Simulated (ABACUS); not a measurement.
# Run report: RaF$_{2}$, converge calculation (part 1 of 2)

- system: RaF$_{2}$ (P1, 3 atoms in the cell)
- method: Kohn-Sham DFT of a periodic cell, PBE, PseudoDojo NC SR 0.4.1 PBE standard, unnamed-code NC actinides, no spin polarisation (ABACUS 3.10.1)

The structure derives from an entry of the Crystallography Open Database. It belongs to a series of runs on one base structure; here: scf_thr = 1e-10.

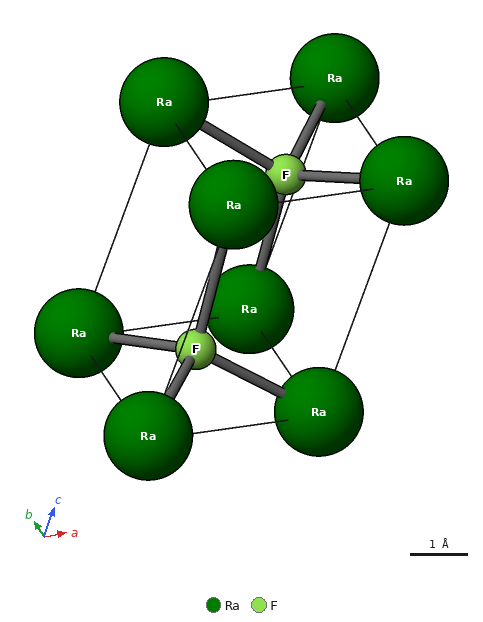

Figure 1. The input geometry (ball-and-stick view of the cell of the calculation, seen at an oblique angle).

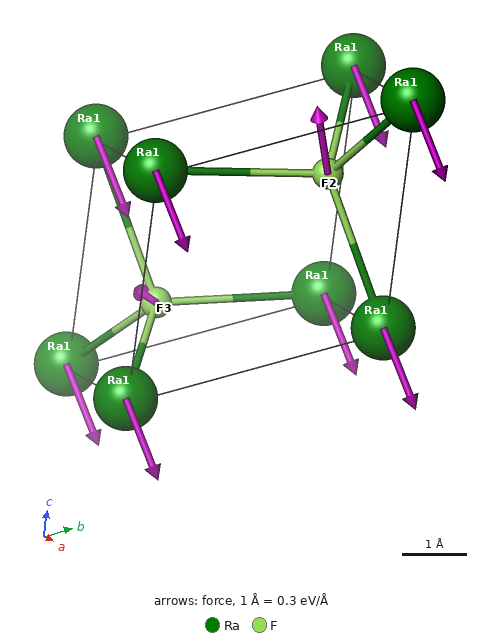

Figure 2. Forces on the atoms as pink arrows (ball-and-stick view of the cell of the calculation, seen slightly off an axis; atoms are numbered from 1 in the order of the input). The largest act on Ra1 (0.42 eV/Å); F2 (0.37 eV/Å); F3 (0.23 eV/Å). The geometry is not a stationary point of this energy.

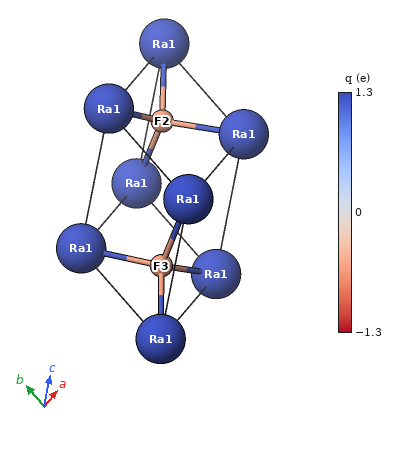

Figure 3. Mulliken charges, as the colour of each atom (ball-and-stick view of the cell of the calculation, seen at an oblique angle; atoms are numbered from 1 in the order of the input). By element: Ra +1.25 and F −0.62 e.

The input that produced these results follows, with the program's output.

## The input
```
INPUT_PARAMETERS
suffix              RaF2
calculation         scf
basis_type          lcao
pseudo_dir          ./
orbital_dir         ./
symmetry            1
dft_functional      pbe
ecutwfc             100
pseudo_rcut         10
nspin               1
nbands              21
ks_solver           scalapack_gvx
smearing_method     mp
smearing_sigma      0.00734986
scf_thr             1e-10
scf_nmax            100
mixing_type         broyden
mixing_beta         0.7
cal_force           1
cal_stress          1
out_mul             1
```

## File STRU
```
ATOMIC_SPECIES
Ra 226.0254 Ra.upf
F 18.9984 F.upf

NUMERICAL_ORBITAL
Ra_confined-atom_9au_4s3p3d1f.orb
F_confined-atom_6au_3s3p2d1f.orb

LATTICE_CONSTANT
1.8897261246

LATTICE_VECTORS
0.0000000000 3.1840000000 3.1840000000
3.1840000000 0.0000000000 3.1840000000
3.1840000000 3.1840000000 0.0000000000

ATOMIC_POSITIONS
Direct

Ra
0.0
1
-0.0105300000 -0.0070970000 0.0220790000 1 1 1

F
0.0
2
0.7473260000 0.7511990000 0.7373940000 1 1 1
0.2587530000 0.2528970000 0.2526920000 1 1 1
```

## File KPT
```
K_POINTS
0
Gamma
5 5 5 0 0 0
```

Launched with:
```bash
OMP_NUM_THREADS=1 mpirun -np 4 abacus > log
```

## The program's output
```
ABACUS v3.10.1

               Atomic-orbital Based Ab-initio Computation at UStc

 ------------------------------------------------------------------------------------

 READING GENERAL INFORMATION
                           global_out_dir = OUT.RaF2/
                           global_in_card = INPUT
                               pseudo_dir = ./
                              orbital_dir = ./
                                    DSIZE = 4
                                    GSIZE = 1

 READING UNITCELL INFORMATION
                                    ntype = 2
                  lattice constant (Bohr) = 1.88973
              lattice constant (Angstrom) = 1

 READING ATOM TYPE 1
                               atom label = Ra
                      L=0, number of zeta = 4
                      L=1, number of zeta = 3
                      L=2, number of zeta = 3
                      L=3, number of zeta = 1
             number of atom for this type = 1

 READING ATOM TYPE 2
                               atom label = F
                      L=0, number of zeta = 3
                      L=1, number of zeta = 3
                      L=2, number of zeta = 2
                      L=3, number of zeta = 1
             number of atom for this type = 2

                        TOTAL ATOM NUMBER = 3
DIRECT COORDINATES
    atom                   x                   y                   z     mag                  vx                  vy                  vz
taud_Ra1            0.9894700000        0.9929030000        0.0220790000  0.0000        0.0000000000        0.0000000000        0.0000000000
taud_F1            0.7473260000        0.7511990000        0.7373940000  0.0000        0.0000000000        0.0000000000        0.0000000000
taud_F2            0.2587530000        0.2528970000        0.2526920000  0.0000        0.0000000000        0.0000000000        0.0000000000

                          Volume (Bohr^3) = 435.658
                             Volume (A^3) = 64.5578

 Lattice vectors: (Cartesian coordinate: in unit of a_0)
                   +0              +3.184              +3.184
               +3.184                  +0              +3.184
               +3.184              +3.184                  +0
 Reciprocal vectors: (Cartesian coordinate: in unit of 2 pi/a_0)
            -0.157035           +0.157035           +0.157035
            +0.157035           -0.157035           +0.157035
            +0.157035           +0.157035           -0.157035
 The esolver type has been set to : ksdft_lcao

                PAO radial cut off (Bohr) = 10

 Read in pseudopotential file is Ra.upf
                     pseudopotential type = NC
          exchange-correlation functional = PBE
                 nonlocal core correction = 1
                        valence electrons = 20
                                     lmax = 3
                           number of zeta = 5
                     number of projectors = 8
                           L of projector = 0
                           L of projector = 0
                           L of projector = 1
                           L of projector = 1
                           L of projector = 2
                           L of projector = 2
                           L of projector = 3
                           L of projector = 3
                PAO radial cut off (Bohr) = 10

 Read in pseudopotential file is F.upf
                     pseudopotential type = NC
          exchange-correlation functional = PBE
                 nonlocal core correction = 1
                        valence electrons = 7
                                     lmax = 2
                           number of zeta = 2
                     number of projectors = 5
                           L of projector = 0
                           L of projector = 0
                           L of projector = 1
                           L of projector = 1
                           L of projector = 2
     initial pseudo atomic orbital number = 23

 SETUP THE ELECTRONS NUMBER
            electron number of element Ra = 20
      total electron number of element Ra = 20
             electron number of element F = 7
       total electron number of element F = 14
            AUTOSET number of electrons:  = 34
                           occupied bands = 17
                                   NLOCAL = 93
                                   NBANDS = 21
                                   NBANDS = 21
                                   NLOCAL = 93

%%%%%%%%%%%%%%%%%%%%%%%%%%%%%%%%%%%%%%%%%%%%%%%%%%%%%%%%%%%%%%%%%%%%%%%%%%%%%%%%%%%%%%%%%%%%%%%%%%%%%%%%%%
 Warning: the number of valence electrons in pseudopotential > 2 for Ra: [Rn] 7s2
 Pseudopotentials with additional electrons can yield (more) accurate outcomes, but may be less efficient.
 If you're confident that your chosen pseudopotential is appropriate, you can safely ignore this warning.
%%%%%%%%%%%%%%%%%%%%%%%%%%%%%%%%%%%%%%%%%%%%%%%%%%%%%%%%%%%%%%%%%%%%%%%%%%%%%%%%%%%%%%%%%%%%%%%%%%%%%%%%%%

 SETUP THE PLANE WAVE BASIS
 energy cutoff for charge/potential (unit:Ry) = 400
            fft grid for charge/potential = [ 60, 60, 60 ]
                        fft grid division = [ 3, 3, 3 ]
        big fft grid for charge/potential = [ 20, 20, 20 ]
                                     nbxx = 2000
                                     nrxx = 54000

 SETUP PLANE WAVES FOR CHARGE/POTENTIAL
                    number of plane waves = 58887
                         number of sticks = 1993

 PARALLEL PW FOR CHARGE/POTENTIAL
     PROC   COLUMNS(POT)             PW
        1            498          14721
        2            498          14721
        3            498          14721
        4            499          14724
 --------------- sum -------------------
        4           1993          58887
                            number of |g| = 492
                                  max |g| = 36.1763
                                  min |g| = 0.0739801

----------- Double Check Mixing Parameters Begin ------------
mixing_type: broyden
mixing_beta: 0.7
mixing_gg0: 1
mixing_gg0_min: 0.1
mixing_ndim: 8
----------- Double Check Mixing Parameters End ------------

 LATTICE VECTORS: (CARTESIAN COORDINATE: IN UNIT OF A0)
                   +0              +3.184              +3.184
               +3.184                  +0              +3.184
               +3.184              +3.184                  +0
                       right hand lattice = 1
                                   NORM_A = 4.50286
                                   NORM_B = 4.50286
                                   NORM_C = 4.50286
                           ALPHA (DEGREE) = 60
                           BETA  (DEGREE) = 60
                           GAMMA (DEGREE) = 60

 The lattice vectors have been changed (STRU_SIMPLE.cif)

(for optimal symmetric configuration:)
                             BRAVAIS TYPE = 3
                     BRAVAIS LATTICE NAME = 03. Cubic F (face-centered)
                                    ibrav = 3
                                    IBRAV = 3
                                  BRAVAIS = FACE CENTERED CUBIC
                       LATTICE CONSTANT A = 6.368
Original cell was already a primitive cell.
                        ROTATION MATRICES = 48
              PURE POINT GROUP OPERATIONS = 1
                   SPACE GROUP OPERATIONS = 1
                              POINT GROUP = C_1
               POINT GROUP IN SPACE GROUP = C_1

 SETUP K-POINTS
                                    nspin = 1
                   Input type of k points = Monkhorst-Pack(Gamma)
                                   nkstot = 125
                       right hand lattice = 1
(for reciprocal lattice: )
                             BRAVAIS TYPE = 2
                     BRAVAIS LATTICE NAME = 02. Cubic I (body-centered)
                                    ibrav = 2
                       right hand lattice = 1
(for k-lattice: )
                             BRAVAIS TYPE = 2
                     BRAVAIS LATTICE NAME = 02. Cubic I (body-centered)
                                    ibrav = 2
                       right hand lattice = 1
                        ROTATION MATRICES = 48
                               nkstot_ibz = 63
K-POINTS REDUCTION ACCORDING TO SYMMETRY
     IBZ    DIRECT_X    DIRECT_Y    DIRECT_Z  WEIGHT  ibz2bz
       1  0.00000000  0.00000000  0.00000000  0.0080       0
       2  0.20000000  0.00000000  0.00000000  0.0160       1
       3  0.40000000  0.00000000  0.00000000  0.0160       2
       4  0.00000000  0.20000000  0.00000000  0.0160       5
       5  0.20000000  0.20000000  0.00000000  0.0160       6
       6  0.40000000  0.20000000  0.00000000  0.0160       7
       7  0.40000000 -0.20000000  0.00000000  0.0160       8
       8 -0.20000000  0.20000000  0.00000000  0.0160       9
       9  0.00000000  0.40000000  0.00000000  0.0160      10
      10  0.20000000  0.40000000  0.00000000  0.0160      11
      11  0.40000000  0.40000000  0.00000000  0.0160      12
      12 -0.40000000  0.40000000  0.00000000  0.0160      13
      13 -0.20000000  0.40000000  0.00000000  0.0160      14
      14  0.00000000  0.00000000  0.20000000  0.0160      25
      15  0.20000000  0.00000000  0.20000000  0.0160      26
      16  0.40000000  0.00000000  0.20000000  0.0160      27
      17  0.40000000  0.00000000 -0.20000000  0.0160      28
      18 -0.20000000  0.00000000  0.20000000  0.0160      29
      19  0.00000000  0.20000000  0.20000000  0.0160      30
      20  0.20000000  0.20000000  0.20000000  0.0160      31
      21  0.40000000  0.20000000  0.20000000  0.0160      32
      22  0.40000000 -0.20000000 -0.20000000  0.0160      33
      23 -0.20000000  0.20000000  0.20000000  0.0160      34
      24  0.00000000  0.40000000  0.20000000  0.0160      35
      25  0.20000000  0.40000000  0.20000000  0.0160      36
      26  0.40000000  0.40000000  0.20000000  0.0160      37
      27 -0.40000000  0.40000000  0.20000000  0.0160      38
      28 -0.20000000  0.40000000  0.20000000  0.0160      39
      29  0.00000000  0.40000000 -0.20000000  0.0160      40
      30 -0.20000000  0.40000000 -0.20000000  0.0160      41
[... 33 further k points ...]

                               nkstot now = 63
[... K-POINTS DIRECT COORDINATES: 63 rows ...]

           k-point number in this process = 63
       minimum distributed K point number = 63
[... stars of the k points ...]

[... K-POINTS CARTESIAN COORDINATES: 63 rows ...]

[... K-POINTS DIRECT COORDINATES: 63 rows ...]

 SETUP PLANE WAVES FOR WAVE FUNCTIONS
     energy cutoff for wavefunc (unit:Ry) = 100
              fft grid for wave functions = [ 60, 60, 60 ]
                    number of plane waves = 9089
                         number of sticks = 583

 PARALLEL PW FOR WAVE FUNCTIONS
     PROC   COLUMNS(POT)             PW
        1            146           2272
        2            146           2272
        3            146           2273
        4            145           2272
 --------------- sum -------------------
        4            583           9089

 SET NONLOCAL PSEUDOPOTENTIAL PROJECTORS
 SET NONLOCAL PSEUDOPOTENTIAL PROJECTORS
 max number of nonlocal projetors among all species is 8

 -------------------------------------------
 SELF-CONSISTENT
 -------------------------------------------

 SETUP SEARCHING RADIUS FOR PROGRAM TO SEARCH ADJACENT ATOMS
                  longest orb rcut (Bohr) = 9
   longest nonlocal projector rcut (Bohr) = 2.3
                     search radius (Bohr) = 22.6
              searching radius is (Bohr)) = 22.6
         searching radius unit is (Bohr)) = 1.89
                         PeriodicBoundary = 1
                        Radius(unit:lat0) = 12
                                   glayer = [ 5, 5, 5 ]
                             glayer_minus = [ 4, 4, 4 ]

Find the coordinate range of the input atom(unit:lat0).
                                  min_tau = [ -23.9, -23.8, -23.8 ]
                                  max_tau = [ 30.2, 30.2, 31.8 ]
                                BoxNumber = [ 9, 9, 9 ]

 SETUP EXTENDED REAL SPACE GRID FOR GRID INTEGRATION
                          real space grid = [ 60, 60, 60 ]
                 big cell numbers in grid = [ 20, 20, 20 ]
             meshcell numbers in big cell = [ 3, 3, 3 ]
                        extended fft grid = [ 26, 26, 26 ]
                dimension of extened grid = [ 73, 73, 73 ]
                            UnitCellTotal = 125
              Atom number in sub-FFT-grid = 3
    Local orbitals number in sub-FFT-grid = 93
                                ParaV.nnr = 81235
                                 init_chg = atomic

 LCAO ALGORITHM --------------- ION=   1  ELEC=   1--------------------------------

 Density error is 0.0718284001043
----------------------------------------------------------
     Energy           Rydberg                 eV
----------------------------------------------------------
 E_KohnSham     -382.2475569024      -5200.7448204517
 E_Harris       -377.0907270193      -5130.5825504255
 E_Fermi        0.5761830510         7.8393725844
----------------------------------------------------------

 LCAO ALGORITHM --------------- ION=   1  ELEC=   2--------------------------------

 Density error is 0.0553358588871
----------------------------------------------------------
     Energy           Rydberg                 eV
----------------------------------------------------------
 E_KohnSham     -382.3771254673      -5202.5076912157
 E_Harris       -385.6264616399      -5246.7171778805
 E_Fermi        0.6168038865         8.3920474051
----------------------------------------------------------

 LCAO ALGORITHM --------------- ION=   1  ELEC=   3--------------------------------

 Density error is 0.0166911727992
----------------------------------------------------------
     Energy           Rydberg                 eV
```

The ABACUS run behind this took 29 s of wall time on 4 MPI ranks of Intel Xeon 6975P-C (Granite Rapids). The host was shared with other jobs.
